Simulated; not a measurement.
## Single-point calculation of GeSiH$_{6}$SO

- system: GeSiH$_{6}$SO
- method: RHF-CCSD(T), frozen core/def2-TZVPP

The geometry comes from this level: PBE0-D4/def2-TZVP.

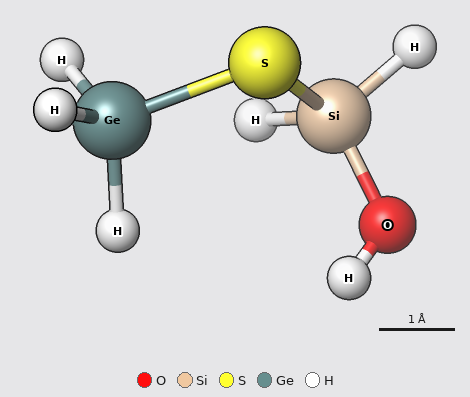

Figure 1. The structure as given in the input (ball-and-stick view, seen at a tilt). Sticks mark near contacts.

### Input
```yaml
crystal:
  periodic: [false, false, false]
  atoms:
    - {symbol: O, position_ang: [-1.007489, 1.566568, -1.515992]}
    - {symbol: Si, position_ang: [0.316807, 1.346055, -0.572111]}
    - {symbol: S, position_ang: [1.216026, -0.572584, -0.805665]}
    - {symbol: Ge, position_ang: [0.171638, -1.611305, 0.864266]}
    - {symbol: H, position_ang: [-1.700314, 0.905264, -1.480508]}
    - {symbol: H, position_ang: [-0.024658, 1.507739, 0.867416]}
    - {symbol: H, position_ang: [1.287696, 2.366450, -1.017430]}
    - {symbol: H, position_ang: [0.711559, -1.117370, 2.213343]}
    - {symbol: H, position_ang: [0.451594, -3.106599, 0.672795]}
    - {symbol: H, position_ang: [-1.339858, -1.335316, 0.776684]}
basis:
  gaussian: {orbitals: def2-TZVPP}
correlation: {method: ccsd_t}
output: {orbitals: {seedname: orbitals}}
```

Launch command:
```bash
dft run in.yaml --threads 4 --pin off --events-out ev --progress --plain --max-ram 10444MiB
```

### The program's output
```
Functional definition: HF
  name "HF"
  cite "Fock, Z. Phys. 61, 126 (1930) doi:10.1007/BF01340294"
  parent pbe
  exchange = exact_x
  correlation = 0
1466 factors; integrals over basis functions are off by at most 9.6e-4 eV
mean field evaluation 1: about -77286.2109 eV, gradient 3.8e1 eV
mean field evaluation 2: about -77286.4725 eV, gradient 3.8e1 eV
mean field evaluation 4: about -77289.6426 eV, gradient 3.3e0 eV
mean field evaluation 8: about -77289.6975 eV, gradient 2.3e-1 eV
mean field evaluation 16: about -77286.2101 eV, gradient 3.8e1 eV
mean field -77289.69777328 eV, -2840.3440043292 hartree, gradient 2.8e-6 eV, S^2 0.000000; 0 other end points of the search recorded, 0 dependent functions left out
20 core orbitals not correlated: weight in the atoms' cores, before any rotation towards them, 1.000 or more for the frozen orbitals, at most 0.000 for the correlated occupied ones
reference -77289.69777328 eV, -2840.3440043292 hartree; 18, 18 occupied and 209, 209 virtual orbitals, 1466 factors
second order -21.88842247 eV of doubles, -0.00000000 eV of singles
cycle   1  -22.29469184 eV  change   -4.1e-1 eV  update   1.1e-1
cycle   2  -22.95095422 eV  change   -6.6e-1 eV  update   3.2e-2
cycle   3  -23.05431411 eV  change   -1.0e-1 eV  update   1.5e-2
cycle   4  -23.04109500 eV  change    1.3e-2 eV  update   3.4e-3
cycle   5  -23.04001170 eV  change    1.1e-3 eV  update   1.5e-3
cycle   6  -23.04016102 eV  change   -1.5e-4 eV  update   4.4e-4
cycle   7  -23.03991259 eV  change    2.5e-4 eV  update   1.7e-4
cycle   8  -23.03991716 eV  change   -4.6e-6 eV  update   5.8e-5
cycle   9  -23.03994111 eV  change   -2.4e-5 eV  update   2.2e-5
```

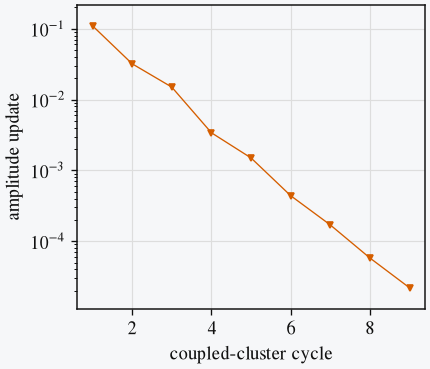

Figure 2. Convergence of the coupled-cluster equations: amplitude update against the coupled-cluster cycle. The residual falls at every step.

```
perturbative correction -0.88651111 eV, -0.0325786824 hartree
Total energy: -77313.62422549 eV, -2841.2232852302 hartree
```

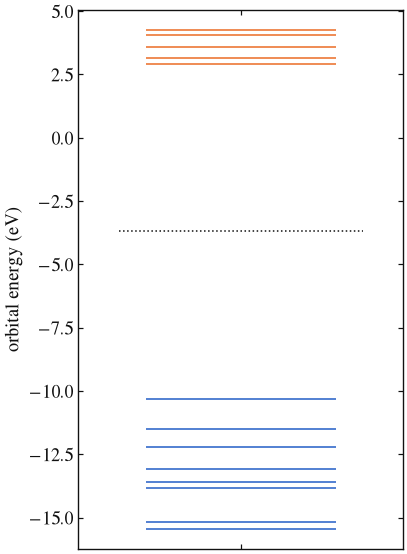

Figure 3. Orbital energies near the frontier; the dotted line parts filled from empty levels, and levels within 0.02 eV of each other stand side by side. Highest filled −10.30 eV, lowest empty 2.92 eV, 13.22 eV apart.

### Summary

| quantity | value |
| --- | --- |
| outcome | converged |
| total energy | −77313.6242 eV |
| mean-field energy | −77289.6978 eV |
| CCSD correlation | −23.0399 eV |
| (T) correction | −0.8865 eV |
| T1 diagnostic | 0.012 |
| SCF solution under orbital rotations | stable |
| HOMO | −10.30 eV |
| LUMO | 2.92 eV |
| hardware | 4 threads of INTEL XEON PLATINUM @ 2.30GHz, 23 GiB of memory available, shared host |
| wall time | 73 s (CPU time 4.8 min) |
| peak memory | 4.8 GiB |

Hardware: 4 threads of Intel Xeon Platinum 8581C. The machine was shared with other jobs. The program was a development build.
